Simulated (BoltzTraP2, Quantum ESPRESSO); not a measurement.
# Strain and the band edges of NiO2

Wanted: volume and shear deformation potentials of NiO2, with elastic constants from the same runs. The cell was relaxed beforehand at this level; its volume lies 2.4 % over that of the starting entry.

Calculated with Quantum ESPRESSO 7.5; DFT PBEsol, scalar-relativistic, plane waves, PseudoDojo norm-conserving pseudopotentials.

### Step 1. Set-up

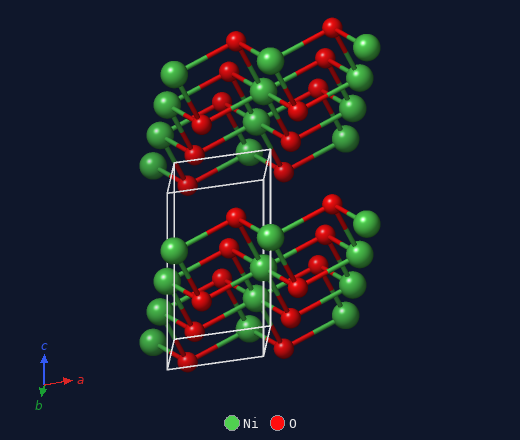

Start, viewed from a free direction; nickel green, oxygen red. 2×3×2 cells are drawn. Some periodic images of atoms are drawn too.

### Step 2. Ground state

The self-consistent density of the unstrained cell, on which its band runs build.

File scf.in:

```
 &control
    calculation='scf',
    prefix='x',
    outdir='./tmp',
    pseudo_dir='./pseudo',
    tprnfor=.true.,
    tstress=.true.,
 /
 &system
    ibrav=0,
    nat=3,
    ntyp=2,
    ecutwfc=98.0,
    occupations='fixed',
    nbnd=17,
 /
 &electrons
    conv_thr=1.0d-12,
    mixing_beta=0.7,
    electron_maxstep=100,
 /
ATOMIC_SPECIES
 Ni     58.6934  Ni.upf
 O      15.9990  O.upf
CELL_PARAMETERS angstrom
     2.785240992    0.000000000    0.000000000
    -1.392620497    2.412089455    0.000000000
     0.000000000    0.000000000    4.777265325
ATOMIC_POSITIONS crystal
 Ni     0.000000000   0.000000000   0.500000000
 O      0.666666667   0.333333333   0.694833100
 O      0.333333333   0.666666667   0.305166900
K_POINTS automatic
 12 12 6 0 0 0
```

Run with:

```console
$ OMP_NUM_THREADS=1 mpirun -n 4 pw.x -nk 4 -in scf.in > scf.out
```

Log:

```text
Program PWSCF v.7.5

     This program is part of the open-source Quantum ESPRESSO suite
     for quantum simulation of materials; please cite
         "P. Giannozzi et al., J. Phys.:Condens. Matter 21 395502 (2009);
         "P. Giannozzi et al., J. Phys.:Condens. Matter 29 465901 (2017);
         "P. Giannozzi et al., J. Chem. Phys. 152 154105 (2020);
     in publications or presentations arising from this work. More details at

     Message from routine setup:
[...]
Total force =     0.000008     Total SCF correction =     0.000000

     Computing stress (Cartesian axis) and pressure

          total   stress  (Ry/bohr**3)                   (kbar)     P=        0.47
   0.00000101   0.00000000   0.00000000            0.15        0.00        0.00
   0.00000000   0.00000101  -0.00000000            0.00        0.15       -0.00
   0.00000000  -0.00000000   0.00000753            0.00       -0.00        1.11

     Writing all to output data dir ./tmp/x.save/ :
     XML data file, charge density, pseudopotentials, collected wavefunctions

   JOB DONE.
[key lines of the parts left out:]
!    total energy              =    -401.07918260 Ry
convergence has been achieved in  13 iterations
```

Run time: 24 s. Hardware: 4 MPI ranks of Arm Neoverse V2, shared host; peak memory 0.09 GiB; 97 s of CPU time.

This run has no spin polarisation, although Ni can carry a moment.

Numbers from this step:

```
free energy                  : -5456.9603 eV
energy per atom              : -1818.9868 eV
volume per atom              : 10.70 Å³
pressure                     : 0.04700 GPa
gap on the ground-state mesh : 0.9319 eV
```

At this level the gap is 0.93 eV on the k-mesh of the self-consistent run, which can miss the band edges.

### Step 3. Curvature at the band edges

The curvature is taken from levels at small steps around each extremum, in 13 directions and at two step lengths.

File bands.in:

```
 &control
  verbosity = 'high'
    calculation='bands',
    prefix='x',
    outdir='./tmp',
    pseudo_dir='./pseudo',
 /
 &system
  nbnd = 24
    ibrav=0,
    nat=3,
    ntyp=2,
    ecutwfc=98.0,
    occupations='fixed',
 /
 &electrons
  diago_full_acc = .true.
  diago_thr_init = 1.0d-9
    conv_thr=1.0d-12,
    mixing_beta=0.7,
    electron_maxstep=100,
 /
ATOMIC_SPECIES
 Ni     58.6934  Ni.upf
 O      15.9990  O.upf
CELL_PARAMETERS angstrom
     2.785240992    0.000000000    0.000000000
    -1.392620497    2.412089455    0.000000000
     0.000000000    0.000000000    4.777265325
ATOMIC_POSITIONS crystal
 Ni     0.000000000   0.000000000   0.500000000
 O      0.666666667   0.333333333   0.694833100
 O      0.333333333   0.666666667   0.305166900
K_POINTS crystal
 159
   0.000000000  0.275806712 -0.304875048 1
   0.017731395  0.266941014 -0.304875048 1
   0.000000000  0.291162550 -0.304875048 1
   0.000000000  0.275806712 -0.274462032 1
   0.012537990  0.280395934 -0.304875048 1
   0.012537990  0.258679499 -0.304875048 1
   0.012537990  0.269537717 -0.283369798 1
   0.012537990  0.269537717 -0.326380297 1
      [... 151 more points cut here ...]
```

Run with:

```console
$ OMP_NUM_THREADS=1 mpirun -n 4 pw.x -nk 4 -in bands.in > bands.out
```

Log:

```text
[banner, memory and clock lines left out]
Program PWSCF v.7.5

     Atomic positions and unit cell read from directory:
     ./tmp/x.save/

     Message from routine setup:
     using ibrav=0 with symmetry is DISCOURAGED, use correct ibrav instead

     G-vector sticks info

     bravais-lattice index     =            0
     lattice parameter (alat)  =       5.2633  a.u.
     unit-cell volume          =     216.5869 (a.u.)^3
     number of atoms/cell      =            3
     number of atomic types    =            2
     number of electrons       =        30.00
[...]
9.0130  17.7724  19.4915  21.9512  23.2096  24.9652  26.6274  28.1952

          k = 0.0177 0.3185-0.1777 (  3541 PWs)   bands (ev):

[...]
k = 0.0000 0.3362-0.1777 (  3543 PWs)   bands (ev):

[...]
k = 0.0000 0.3185-0.1600 (  3540 PWs)   bands (ev):

[...]
[... levels at further points cut ...]
          k = 0.0205 0.1185-0.3014 (  3550 PWs)   bands (ev):

[...]
1.8313   4.3682   4.5515   5.3176   5.7033   6.0495   7.0546   8.9159
     9.1961  16.8784  17.2828  20.7217  25.6944  27.0721  27.9537  28.3749

     XML data file, pseudopotentials, collected wavefunctions
```

Elapsed: 19 s, on 4 MPI ranks; peak memory 0.09 GiB; 75 s of CPU time.

This step gave:

```yaml
gap: 0.8886 eV
least_direct_gap_at_the_extrema: 1.219 eV
```

Principal masses from central differences at 0.008 and 0.03 1/Å; none where several bands meet, where no mass tensor could be fitted or where the gap at the point is too small for a parabola; 0.04 and 0.08 1/Å away from Γ, where the plane-wave count jumps with k. Band extrema:

| band | point | k1 | k2 | k3 | valleys in the zone | degeneracy | E - E_VBM (eV) | direct gap there (eV) | m1 (m_e) | m2 (m_e) | m3 (m_e) | DOS mass of one valley (m_e) | conductivity mass (m_e) | non-parabolicity (1/eV) |
| --- | --- | --- | --- | --- | --- | --- | --- | --- | --- | --- | --- | --- | --- | --- |
| conduction | (0,0.28,-0.3) | 0 | 0.2758 | -0.3049 | 6 | 1 | 0.8886 | 1.219 | 0.576 | 1.5 | 1.59 | 1.11 | 0.989 | - |
| conduction | Γ-K 0.87 | 0.2906 | 0.2906 | 0 | 6 | 1 | 1.295 | 1.84 | 1.03 | 6.92 | 7.75 | 3.81 | 2.41 | - |
| valence | (0,0.12,-0.48) | 0 | 0.1204 | -0.4818 | 6 | 1 | 0 | 1.745 | - | - | - | - | - | - |

The refined gap is 0.889 eV, 43 meV under the value on the ground-state mesh, which misses an extremum.

### Step 4. Ground state of the strained cell: uniform, +1 %

Uniform scaling of the cell gives the volume potentials and the stiffness against it.

The cell differs from the one that the last finished run ended in (a 2.785 → 2.813 Å, b 2.785 → 2.813 Å, c 4.777 → 4.825 Å).

File relax.in:

```
 &control
    calculation='relax',
    prefix='x',
    outdir='./tmp',
    pseudo_dir='./pseudo',
    tprnfor=.true.,
    tstress=.true.,
    forc_conv_thr=2.0d-05,
    etot_conv_thr=1.0d-07,
    nstep=40,
 /
 &system
    ibrav=0,
    nat=3,
    ntyp=2,
    ecutwfc=98.0,
    occupations='fixed',
    nbnd=17,
 /
 &electrons
    conv_thr=1.0d-10,
    mixing_beta=0.7,
    electron_maxstep=100,
 /
 &ions
 /
ATOMIC_SPECIES
 Ni     58.6934  Ni.upf
 O      15.9990  O.upf
CELL_PARAMETERS angstrom
     2.813093402    0.000000000    0.000000000
    -1.406546702    2.436210349    0.000000000
     0.000000000    0.000000000    4.825037978
ATOMIC_POSITIONS crystal
 Ni     0.000000000   0.000000000   0.500000000
 O      0.666666667   0.333333333   0.694833100
 O      0.333333333   0.666666667   0.305166900
K_POINTS automatic
 9 9 4 0 0 0
```

Run with:

```console
$ OMP_NUM_THREADS=1 mpirun -n 4 pw.x -nk 4 -in relax.in > relax.out
```

Log:

```text
[banner, memory and clock lines left out]
Program PWSCF v.7.5

     Message from routine setup:
     using ibrav=0 with symmetry is DISCOURAGED, use correct ibrav instead

     G-vector sticks info

     bravais-lattice index     =            0
     lattice parameter (alat)  =       5.3160  a.u.
     unit-cell volume          =     223.1497 (a.u.)^3
     number of atoms/cell      =            3
     number of atomic types    =            2
     number of electrons       =        30.00
[...]
bfgs converged in   5 scf cycles and   4 bfgs steps
     (criteria: energy <  1.0E-07 Ry, force <  2.0E-05 Ry/Bohr)

     End of BFGS Geometry Optimization

     Final energy             =    -401.0786219547 Ry

     File ./tmp/x.bfgs deleted, as requested
Begin final coordinates

ATOMIC_POSITIONS (crystal)
[...]
O                0.6666666670        0.3333333330        0.6902525916
O                0.3333333330        0.6666666670        0.3097474084
End final coordinates

     XML data file, charge density, pseudopotentials, collected wavefunctions
[key lines of the parts left out:]
!    total energy              =    -401.07862195 Ry
convergence has been achieved in   5 iterations
```

Wall time 35 s (4 MPI ranks); peak memory 0.16 GiB; 2.3 min of CPU time.

Relaxation path:

| step | energy less that of the first step (eV) | largest force (eV/Å) |
| --- | --- | --- |
| 1 | 0.0000 | 0.4047 |
| 2 | -0.0055 | 0.2542 |
| 3 | -0.0086 | 0.0858 |
| 4 | -0.0090 | 0.0011 |
| 5 | -0.0090 | 0.0000 |

The atoms that moved most (Å):

| atom | dx | dy | dz | length |
| --- | --- | --- | --- | --- |
| O2 | 0.000 | 0.000 | -0.022 | 0.022 |
| O3 | 0.000 | 0.000 | 0.022 | 0.022 |

The relaxed structure:

```cif
data_structure
_symmetry_space_group_name_H-M 'P 1'
_symmetry_Int_Tables_number 1
_cell_length_a 2.8131
_cell_length_b 2.8131
_cell_length_c 4.8250
_cell_angle_alpha 90.000
_cell_angle_beta 90.000
_cell_angle_gamma 120.000
_cell_volume 33.07
loop_
_atom_site_label
_atom_site_type_symbol
_atom_site_fract_x
_atom_site_fract_y
_atom_site_fract_z
_atom_site_occupancy
Ni1 Ni 0.00000 0.00000 0.50000 1
O2 O 0.66667 0.33333 0.69025 1
O3 O 0.33333 0.66667 0.30975 1
```

A gap read on the k-mesh alone can miss the band edges.

The relaxation ends 3.0 meV an atom lower, with a largest force of 1.8e-5 eV/Å.

### Step 5. Strained cell: uniform, +1 %

The levels at the band extrema in this cell.

File bands.in:

```
 &control
  verbosity = 'high'
    calculation='bands',
    prefix='x',
    outdir='./tmp',
    pseudo_dir='./pseudo',
 /
 &system
  nbnd = 21
    ibrav=0,
    nat=3,
    ntyp=2,
    ecutwfc=98.0,
    occupations='fixed',
 /
 &electrons
  diago_full_acc = .true.
  diago_thr_init = 1.0d-9
    conv_thr=1.0d-10,
    mixing_beta=0.7,
    electron_maxstep=100,
 /
 ATOMIC_SPECIES
 Ni     58.6934  Ni.upf
 O      15.9990  O.upf
CELL_PARAMETERS angstrom
     2.813093402    0.000000000    0.000000000
    -1.406546702    2.436210349    0.000000000
     0.000000000    0.000000000    4.825037978
ATOMIC_POSITIONS crystal
 Ni     0.000000000   0.000000000   0.500000000
 O      0.666666667   0.333333333   0.690252592
 O      0.333333333   0.666666667   0.309747408
K_POINTS crystal
 9
  -0.275806712  0.275806712  0.304875048 1
   0.000000000 -0.275806712  0.304875048 1
  -0.275806712  0.000000000 -0.304875048 1
   0.418813460  0.290593270  0.000000000 1
  -0.290593270 -0.290593270  0.000000000 1
  -0.290593270 -0.418813460  0.000000000 1
  -0.120380138  0.120380138  0.481811939 1
   0.000000000 -0.120380138  0.481811939 1
  -0.120380138  0.000000000 -0.481811939 1
```

Run with:

```console
$ OMP_NUM_THREADS=1 mpirun -n 4 pw.x -nk 4 -in bands.in > bands.out
```

Log:

```text
[banner, memory and clock lines left out]
Program PWSCF v.7.5

     Atomic positions and unit cell read from directory:
     ./tmp/x.save/

     Message from routine setup:
     using ibrav=0 with symmetry is DISCOURAGED, use correct ibrav instead

     G-vector sticks info

     bravais-lattice index     =            0
     lattice parameter (alat)  =       5.3160  a.u.
     unit-cell volume          =     223.1497 (a.u.)^3
     number of atoms/cell      =            3
     number of atomic types    =            2
     number of electrons       =        30.00
[...]
8.5663  17.0965  18.8922  21.3114  22.6475

          k =-0.2758-0.1592-0.1777 (  3652 PWs)   bands (ev):

[...]
8.5663  17.0965  18.8922  21.3114  22.6475

          k = 0.4188 0.5774 0.0000 (  3662 PWs)   bands (ev):

[...]
7.9975  19.7784  20.9021  21.7252  21.9114

     [... levels at further points cut ...]
          k =-0.1204-0.0695-0.2809 (  3664 PWs)   bands (ev):

   -97.3561 -57.9530 -57.9479 -57.6335 -12.8464 -10.6170   0.7264   0.9662
     1.5589   3.8234   4.1067   5.0271   5.3026   5.6529   6.6399   8.3578
     8.7138  16.3006  16.7977  20.2497  24.6948

     XML data file, pseudopotentials, collected wavefunctions
```

The job ended after 2 s (4 MPI ranks; peak memory 0.16 GiB).

From the highest filled level of the list; bands 1 to 15 are filled. Levels at the listed points:

| k1 | k2 | k3 | band 13 (eV) | band 14 (eV) | band 15 (eV) | band 16 (eV) | band 17 (eV) | band 18 (eV) |
| --- | --- | --- | --- | --- | --- | --- | --- | --- |
| -0.2758 | 0.2758 | 0.3049 | -0.9689 | -0.8979 | -0.348 | 0.8622 | 1.926 | 10.46 |
| 0 | -0.2758 | 0.3049 | -0.9689 | -0.8979 | -0.348 | 0.8622 | 1.926 | 10.46 |
| -0.2758 | 0 | -0.3049 | -0.9689 | -0.8979 | -0.348 | 0.8622 | 1.926 | 10.46 |
| 0.4188 | 0.2906 | 0 | -1.756 | -1.004 | -0.5576 | 1.283 | 1.358 | 13.14 |
| -0.2906 | -0.2906 | 0 | -1.756 | -1.004 | -0.5576 | 1.283 | 1.358 | 13.14 |
| -0.2906 | -0.4188 | 0 | -1.756 | -1.004 | -0.5576 | 1.283 | 1.358 | 13.14 |
| -0.1204 | 0.1204 | 0.4818 | -1.337 | -0.9871 | 0 | 1.718 | 2.074 | 9.661 |
| 0 | -0.1204 | 0.4818 | -1.337 | -0.9871 | 0 | 1.718 | 2.074 | 9.661 |
| -0.1204 | 0 | -0.4818 | -1.337 | -0.9871 | 0 | 1.718 | 2.074 | 9.661 |

### Step 6. Ground state of the strained cell: uniform, -1 %

The opposite sign, so that central differences cancel the even orders.

The cell differs from the one that the last finished run ended in (a 2.813 → 2.757 Å, b 2.813 → 2.757 Å, c 4.825 → 4.729 Å).

Changes to relax.in since step 4:

```diff
@@ -30,5 +30,5 @@
 CELL_PARAMETERS angstrom
-     2.813093402    0.000000000    0.000000000
-    -1.406546702    2.436210349    0.000000000
-     0.000000000    0.000000000    4.825037978
+     2.757388582    0.000000000    0.000000000
+    -1.378694292    2.387968560    0.000000000
+     0.000000000    0.000000000    4.729492672
 ATOMIC_POSITIONS crystal
```

Run with:

```console
$ OMP_NUM_THREADS=1 mpirun -n 4 pw.x -nk 4 -in relax.in > relax.out
```

Log:

```text
[banner, memory and clock lines left out]
Program PWSCF v.7.5

     Message from routine setup:
     using ibrav=0 with symmetry is DISCOURAGED, use correct ibrav instead

     G-vector sticks info

     bravais-lattice index     =            0
     lattice parameter (alat)  =       5.2107  a.u.
     unit-cell volume          =     210.1540 (a.u.)^3
     number of atoms/cell      =            3
     number of atomic types    =            2
     number of electrons       =        30.00
[...]
bfgs converged in   5 scf cycles and   4 bfgs steps
     (criteria: energy <  1.0E-07 Ry, force <  2.0E-05 Ry/Bohr)

     End of BFGS Geometry Optimization

     Final energy             =    -401.0785351624 Ry

     File ./tmp/x.bfgs deleted, as requested
Begin final coordinates

ATOMIC_POSITIONS (crystal)
[...]
O                0.6666666670        0.3333333330        0.6995236046
O                0.3333333330        0.6666666670        0.3004763954
End final coordinates

     XML data file, charge density, pseudopotentials, collected wavefunctions
[key lines of the parts left out:]
!    total energy              =    -401.07853516 Ry
convergence has been achieved in   4 iterations
```

Wall time 34 s (4 MPI ranks); peak memory 0.16 GiB.

Relaxation path:

| step | energy less that of the first step (eV) | largest force (eV/Å) |
| --- | --- | --- |
| 1 | 0.0000 | 0.4486 |
| 2 | -0.0065 | 0.2596 |
| 3 | -0.0097 | 0.0558 |
| 4 | -0.0099 | 0.0008 |
| 5 | -0.0099 | 0.0005 |

The atoms that moved most (Å):

| atom | dx | dy | dz | length |
| --- | --- | --- | --- | --- |
| O2 | 0.000 | 0.000 | 0.022 | 0.022 |
| O3 | 0.000 | 0.000 | -0.022 | 0.022 |

Final coordinates:

```cif
data_structure
_symmetry_space_group_name_H-M 'P 1'
_symmetry_Int_Tables_number 1
_cell_length_a 2.7574
_cell_length_b 2.7574
_cell_length_c 4.7295
_cell_angle_alpha 90.000
_cell_angle_beta 90.000
_cell_angle_gamma 120.000
_cell_volume 31.14
loop_
_atom_site_label
_atom_site_type_symbol
_atom_site_fract_x
_atom_site_fract_y
_atom_site_fract_z
_atom_site_occupancy
Ni1 Ni 0.00000 0.00000 0.50000 1
O2 O 0.66667 0.33333 0.69952 1
O3 O 0.33333 0.66667 0.30048 1
```

The relaxation ends 3.3 meV an atom lower, with a largest force of 4.5e-4 eV/Å.

### Step 7. Strained cell: uniform, -1 %

Changes to bands.in since step 5:

```diff
@@ -26,9 +26,9 @@
 CELL_PARAMETERS angstrom
-     2.813093402    0.000000000    0.000000000
-    -1.406546702    2.436210349    0.000000000
-     0.000000000    0.000000000    4.825037978
+     2.757388582    0.000000000    0.000000000
+    -1.378694292    2.387968560    0.000000000
+     0.000000000    0.000000000    4.729492672
 ATOMIC_POSITIONS crystal
  Ni     0.000000000   0.000000000   0.500000000
- O      0.666666667   0.333333333   0.690252592
- O      0.333333333   0.666666667   0.309747408
+ O      0.666666667   0.333333333   0.699523605
+ O      0.333333333   0.666666667   0.300476395
 K_POINTS crystal
```

Run with:

```console
$ OMP_NUM_THREADS=1 mpirun -n 4 pw.x -nk 4 -in bands.in > bands.out
```

Log:

```text
[banner, memory and clock lines left out]
Program PWSCF v.7.5

     Atomic positions and unit cell read from directory:
     ./tmp/x.save/

     Message from routine setup:
     using ibrav=0 with symmetry is DISCOURAGED, use correct ibrav instead

     G-vector sticks info

     bravais-lattice index     =            0
     lattice parameter (alat)  =       5.2107  a.u.
     unit-cell volume          =     210.1540 (a.u.)^3
     number of atoms/cell      =            3
     number of atomic types    =            2
     number of electrons       =        30.00
[...]
9.4765  18.4786  20.1017  22.6100  23.8033

          k =-0.2758-0.1592-0.1777 (  3438 PWs)   bands (ev):

[...]
9.4765  18.4786  20.1017  22.6100  23.8033

          k = 0.4188 0.5774 0.0000 (  3438 PWs)   bands (ev):

[...]
8.9448  21.1117  22.1740  22.8829  22.9622

     [... levels at further points cut ...]
          k =-0.1204-0.0695-0.2809 (  3444 PWs)   bands (ev):

   -96.5588 -57.1341 -57.1277 -56.8898 -12.1454  -9.9905   1.5053   1.7940
     2.2080   4.6020   4.8925   5.7444   6.1234   6.5622   7.4973   9.2673
     9.6436  17.6965  18.0337  21.4934  26.1584

     XML data file, pseudopotentials, collected wavefunctions
```

Elapsed: 1.9 s, on 4 MPI ranks; peak memory 0.16 GiB.

From the highest filled level of the list; bands 1 to 15 are filled. Levels at the listed points:

| k1 | k2 | k3 | band 13 (eV) | band 14 (eV) | band 15 (eV) | band 16 (eV) | band 17 (eV) | band 18 (eV) |
| --- | --- | --- | --- | --- | --- | --- | --- | --- |
| -0.2758 | 0.2758 | 0.3049 | -1.045 | -0.9015 | -0.309 | 0.9134 | 1.979 | 10.98 |
| 0 | -0.2758 | 0.3049 | -1.045 | -0.9015 | -0.309 | 0.9134 | 1.979 | 10.98 |
| -0.2758 | 0 | -0.3049 | -1.045 | -0.9015 | -0.309 | 0.9134 | 1.979 | 10.98 |
| 0.4188 | 0.2906 | 0 | -1.761 | -0.9986 | -0.5305 | 1.304 | 1.448 | 13.61 |
| -0.2906 | -0.2906 | 0 | -1.761 | -0.9986 | -0.5305 | 1.304 | 1.448 | 13.61 |
| -0.2906 | -0.4188 | 0 | -1.761 | -0.9986 | -0.5305 | 1.304 | 1.448 | 13.61 |
| -0.1204 | 0.1204 | 0.4818 | -1.374 | -0.9351 | 0 | 1.77 | 2.146 | 10.2 |
| 0 | -0.1204 | 0.4818 | -1.374 | -0.9351 | 0 | 1.77 | 2.146 | 10.2 |
| -0.1204 | 0 | -0.4818 | -1.374 | -0.9351 | 0 | 1.77 | 2.146 | 10.2 |

(Part 1 of 3 ends here.)

[Launcher and loader lines and one remark on files are left out of these logs.]

[Logs are printed without paths, hosts, clocks, repeated set-up lines and the standing remarks that a program may print on its own settings, such as how far it seeks lower states.]

[Hosts, paths, dates, database ids (printed as entryN), source tags and the programs' standing remarks are cut or masked in the printed files.]
